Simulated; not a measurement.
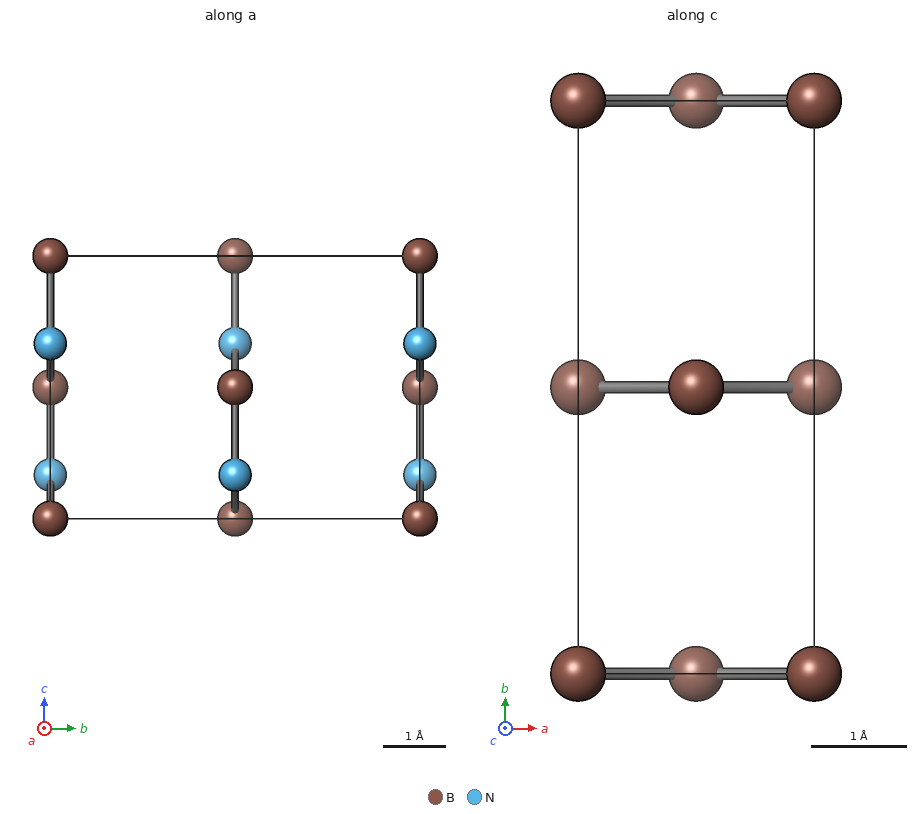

This ball-and-stick model is shown along the a axis and along the c axis. The frame is the conventional unit cell; atoms at its boundary are shown with their periodic copies.

BN, space group Fmm2 (No. 42), a = 2.48 Å, b = 6.03 Å, c = 4.29 Å, α = 90.00°, β = 90.00°, γ = 90.00°.

The calculation used an electronic-structure code, DFT LDA, scalar-relativistic, plane waves, PAW, with wavefunction cutoff 420 eV, k-points about 0.26 Å⁻¹ apart, no spin polarisation.

Predict the gap.

Answer. A semiconductor at this level, with a gap of 2.82 eV on the k-mesh (the true edges may lie between mesh points, so the gap can be somewhat smaller).

The model was built from a structure listed in the Materials Project. It was relaxed with DFT LDA, scalar-relativistic, plane waves, PAW under a constraint or pressure on the cell, so some stress remains.

Run time: the LDA cell relaxation behind this (2 atoms in its input) took 88 s of wall time on one thread (processor not recorded). The program was a development build.
